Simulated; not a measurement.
# SiC (F-43m): O_i (void), q = 0, part 2 of 2

One charge state (0) of a interstitial in SiC (F-43m), run in a cell of 54 host atoms with 1 O put in.

Plane-wave PAW DFT, r2SCAN; relaxation and single points of a defect supercell.

So far: The starting structure; Relaxation, r2SCAN.

## (3) Levels and charges at this geometry

Level of this step: plane-wave PAW DFT, r2SCAN; single point of a neutral defect supercell on the structure relaxed with r2SCAN; PAW set soft_1.

This run also reports how far each state near the gap is spread.

The input, q0.point/input.yaml:

```yaml
crystal:
  checkpoint: "../q0.relax.run"
  host: checkpoint
basis:
  ecutwfc: 500
  xc_grid: 2
hamiltonian:
  xc: r2scan
  pseudopotentials: { kind: paw, paw: { folder: soft_1 } }
kpoints:
  mp_grid: { grid: [2, 2, 2], shift: [0.5, 0.5, 0.5] }
scf:
  occupations: { method: fixed }
  max_iter: 60
output:
  forces: true
  eigenvalues: true
  charged_corrections:
    epsilon: 7.06
    static_epsilon: 10.43
    defect_position: [0.25, 0.25, 0.916667]
  eigenstates: { localisation: true }
  populations: true
  band_densities: [{ bands: [v1, v1] }, { bands: [c1, c1] }]
  write_density: true
  write_potential: true
  volumetric_format: npy
  elf: true
checkpoint:
  read: "../q0.relax.run"
  write: "../q0.point.run"
  compress: false
  write_wavefunctions: false
  write_every: 100000
```

Command:

```console
$ dft run input.yaml --threads 4 --pin off --max-ram 7536MiB --backend cpu --events-out ev --progress --plain --runs-dir out
```

Numbers of over 12 decimals in the logs are rounded to 6 here.

Output:

```text
[...]
crystal.checkpoint: the structure is that of <dir>, a `relax` run, at its step 11: its result, under r2scan at a charge of 0 e; 55 atoms read, 0 with a starting moment; crystal.structure_sha256 for this input is
[...]
Crystal: 55 atoms, lattice volume = 558.142 Å³
Basis set: ecut = 500 eV, 14163 PW (Γ), exchange–correlation on 144×144×144 points (8 copies of the dense FFT grid, shifted against one another)
Bands: 166, of which v1, the nominal top of the filled ones, is band 111 counted from 1 (110 counted from 0)
Symmetry: 1 space group operations
[...]
k-points: 4 of 8 (time reversal used)
[...]
Stability of the state it starts from, as read at its close in the unpolarized treatment: not read negative (Ritz values of 1 − χ₀K, real part plus size of imaginary part, from 1.2 to 4.5, by its mixing steps under no symmetry)
[...]
SCF iter   1: F=—  HF=-24627.502149 eV  |F-HF|=—  |Δ(HF+E_count)|=         —  Δρ=1.19e-6  dr2=6.72e-9  dr2_τ=8.36e-10  ethr=9.56e-12  ⟨swp⟩=3.0  Hψ=1549  notcnv=0
[...]
SCF iter   2: F=-24627.502149 eV  HF=-24627.502149 eV  |F-HF|=4.69e-10  |Δ(HF+E_count)|=   1.33e-9  Δρ=7.08e-7  dr2=2.10e-9  dr2_τ=1.78e-10  ethr=3.03e-12  ⟨swp⟩=8.0  Hψ=3424  notcnv=0
SCF 1 converged in 2 iterations: F = -24627.502149 eV  dr2 = 2.10e-9
[...]
SCF converged after 2 iterations
Free energy (F): -24627.502149 eV
[...]
Internal energy: -24627.502149 eV  (E = F + TS)
E sigma→0 (E₀):  -24627.502149 eV
Fermi energy:    9.566317 eV
[...]
--- Forces (eV/Å), atoms counted from 1 ---
  atom   1  Si     0.00008883    -0.00080399    -0.00038495
  atom   2  C      0.00125396     0.00062906     0.00128720
  [... 4 atoms left out ...]
  atom   7  Si    -0.00085906     0.00276566    -0.00097410
  atom   8  C     -0.00052120     0.00168128    -0.00001509
  [... 3 atoms left out ...]
  atom  12  C      0.00066756    -0.00028572    -0.00030928
  [... 6 atoms left out ...]
  atom  19  Si     0.00172376     0.00340546     0.00022849
  atom  20  C     -0.00033351    -0.00260352     0.00031878
  [... 3 atoms left out ...]
  atom  24  C      0.00081699    -0.00057879     0.00181803
  atom  25  Si    -0.00017128     0.00260967    -0.00279096
  [... 3 atoms left out ...]
  atom  29  Si    -0.00066182     0.00386522     0.00051610
  [... 25 atoms left out ...]
  atom  55  O      0.00250850    -0.00908670     0.00169471
  max |Σ_I F_I| component: 5.58e-3 eV/Å
--- Band table (eV) ---
[...]
[... further k-points left out ...]
--- Löwdin populations: 55 sites ---
  site symbol       q [e]
     0     Si      2.9361
     1      C      4.9462
  [... 4 atoms left out ...]
     6     Si      2.8916
     7      C      4.8993
  [... 3 atoms left out ...]
    11      C      4.9460
  [... 6 atoms left out ...]
    18     Si      2.8943
    19      C      4.9374
  [... 3 atoms left out ...]
    23      C      4.9185
    24     Si      2.8707
  [... 3 atoms left out ...]
    28     Si      2.8945
  [... 25 atoms left out ...]
    54      O      6.6199
  spilling = 0.010419 (of n_electrons = 222.000000)
--- Band densities, each state counted as filled ---
  window                                       electrons  max residual (eV)  cut levels
  bands: [v1, v1]                               2.000000             1.0e-9           0
  bands: [c1, c1]                               2.000000             9.8e-5           0
```

Wall time 28 s (4 threads of Arm Neoverse V1, shared host); peak memory 2.4 GiB.

States next to the filling edge at the first k-point, on the run's own zero (eigenstates.tsv). The participation number counts the atoms that a state is spread over, of 55; bands count from 0.

| spin | band | energy (eV) | occupation | participation | largest share on | share |
| --- | --- | --- | --- | --- | --- | --- |
| both | 105 | 8.829 | 2.00 | 36.5 | C6 | 0.06 |
| both | 106 | 8.839 | 2.00 | 36.8 | C44 | 0.06 |
| both | 107 | 9.001 | 2.00 | 26.2 | O55 | 0.10 |
| both | 108 | 9.193 | 2.00 | 23.3 | C28 | 0.09 |
| both | 109 | 9.203 | 2.00 | 24.1 | C44 | 0.10 |
| both | 110 | 9.566 | 2.00 | 27.5 | C20 | 0.08 |
| both | 111 | 9.625 | 0.00 | 23.6 | C8 | 0.12 |
| both | 112 | 12.487 | 0.00 | 50.5 | Si5 | 0.03 |
| both | 113 | 12.501 | 0.00 | 50.4 | Si5 | 0.03 |
| both | 114 | 12.544 | 0.00 | 45.3 | Si5 | 0.04 |
| both | 115 | 13.178 | 0.00 | 49.0 | Si43 | 0.03 |

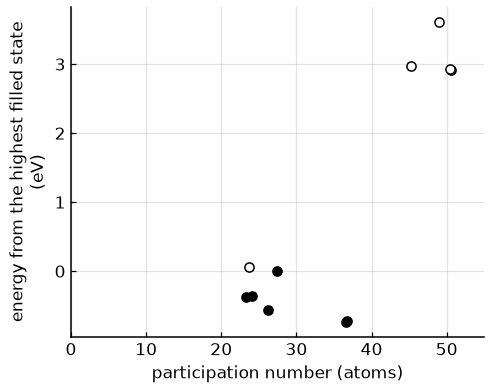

States next to the filling edge at the first k-point: energy against spread. Filled marks are occupied, open marks empty.

Löwdin populations of the atoms near the centre, and their excess over far atoms of the same element, which can also hold differences between inequivalent host sites (the log counts sites from 0):

| atom | distance from the centre (Å) | electrons | excess |
| --- | --- | --- | --- |
| O55 | 0.06 | 6.620 | - |
| Si25 | 1.84 | 2.871 | -0.075 |
| Si19 | 1.84 | 2.894 | -0.051 |
| Si29 | 1.85 | 2.895 | -0.051 |
| Si7 | 1.85 | 2.892 | -0.054 |
| C24 | 2.27 | 4.919 | -0.047 |
| C8 | 2.28 | 4.899 | -0.066 |
| C2 | 2.29 | 4.946 | -0.019 |

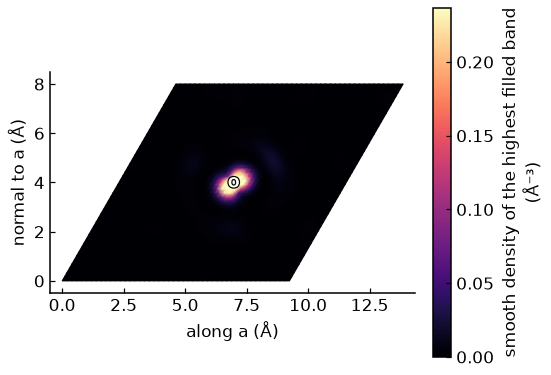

Smooth density of the highest filled band in the ac plane at fractional y = 0.250, through the centre, with atoms of O within 0.45 Å of it.

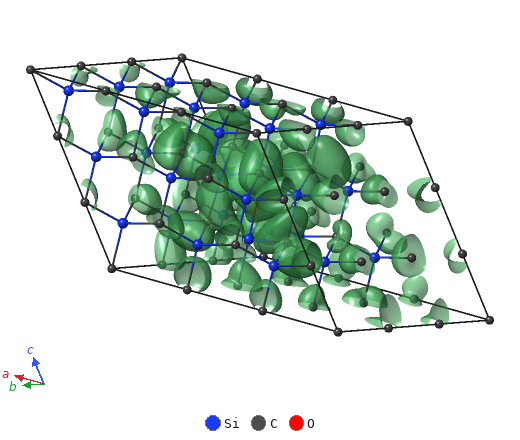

Surface of smooth density of the highest filled band = 0.0055 Å⁻³, which holds about 70 % of the integral of its size. Bonds to atoms that aren't drawn are left out.

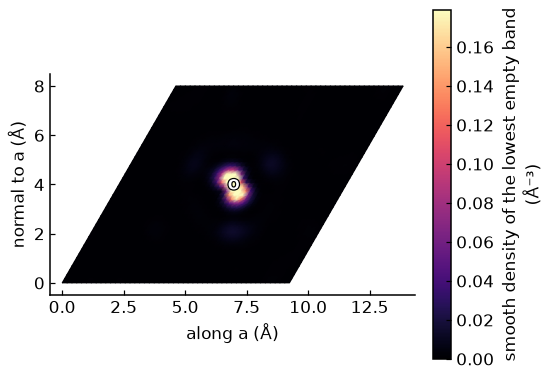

Smooth density of the lowest empty band in the ac plane at fractional y = 0.250, through the centre, with atoms of O within 0.45 Å of it.

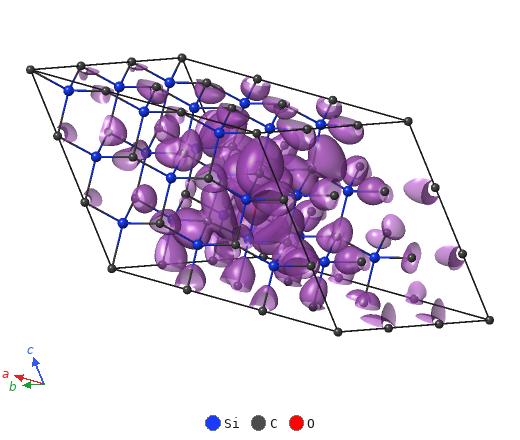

Surface of smooth density of the lowest empty band = 0.0061 Å⁻³, which holds about 70 % of the integral of its size. Bonds to atoms that aren't drawn are left out.

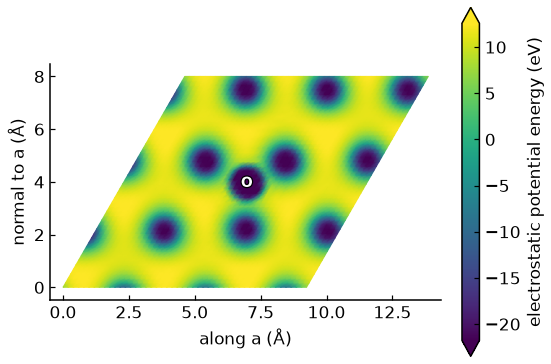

Electrostatic potential energy in the ac plane at fractional y = 0.250, through the centre, with atoms of O within 0.45 Å of it. With pseudopotentials it is smooth inside the atoms' cores, unlike the true potential.

From the caveats of place-levels on the r2SCAN run of this state at a 2×2×2 shifted mesh, each cut to its opening words:

- charge 0: its alignment with the host at atomic sites is doubtful: the mean over the far sites moves by +0.1018 eV from their farther parts to their nearer, more than [...]
- charge 0: filled levels lie above empty ones at the fixed electron count

## (4) Summary of results

| Item | Value |
| --- | --- |
| charge | 0 |
| total moment | none, the run has no spin polarisation |
| energy over the lowest state of this charge, uncorrected | 0.08 eV |
| energy gained in the first finished relaxation of this state as set up | 3.09 eV, from the start as set up |
| largest displacement from the places given at the start | 0.13 Å |
| neighbours of O55 | Si 1.78, Si 1.86, Si 1.87, Si 1.88, C 2.25, C 2.28, C 2.28, C 2.30, C 2.33, C 2.33 Å |
| states at the filling edge | highest filled above lowest empty |

**Reading.** At charge 0 the cell relaxes by 3.09 eV from its start (a figure that depends in part on that start) in its first finished relaxation; after the last one (r2SCAN) atoms stand up to 0.13 Å from the places given at the start. place-levels (r2SCAN) holds charge 0 at 2 μB (lowest) and 0 μB (0.08 eV over the lowest), and puts (0/−1) at 0.24 eV above the valence top, with a gap of 1.71 eV. Another run of this charge, with another spin or start, lies 0.08 eV lower under r2SCAN at a 2×2×2 shifted mesh, a margin that sampling or further relaxation can turn. The energy fell by 3.091 eV from the randomly displaced start; against the sites as typed, C20 ends farthest off, by 0.13 Å, once the mean shift is taken out. Under r2SCAN at a 2×2×2 shifted mesh, the highest filled level lies above the lowest empty one, over k-points or spin channels, which fixed occupations don't describe. Keep in mind: r2SCAN makes the gap too small and tends to spread out bound carriers.

[Logs are printed without paths, hosts, clocks, repeated set-up lines and the standing remarks that a program may print on its own settings, such as how far it seeks lower states.]

[Hosts, paths, dates, database ids (printed as entryN), source tags and the programs' standing remarks are cut or masked in the printed files.]

[A defect's name tells the site on which it was built; relaxed atoms can leave that site.]

[For some hosts the program warned that the k-mesh of the response run may be too coarse for force constants and the static dielectric constant; such warnings are not shown here.]
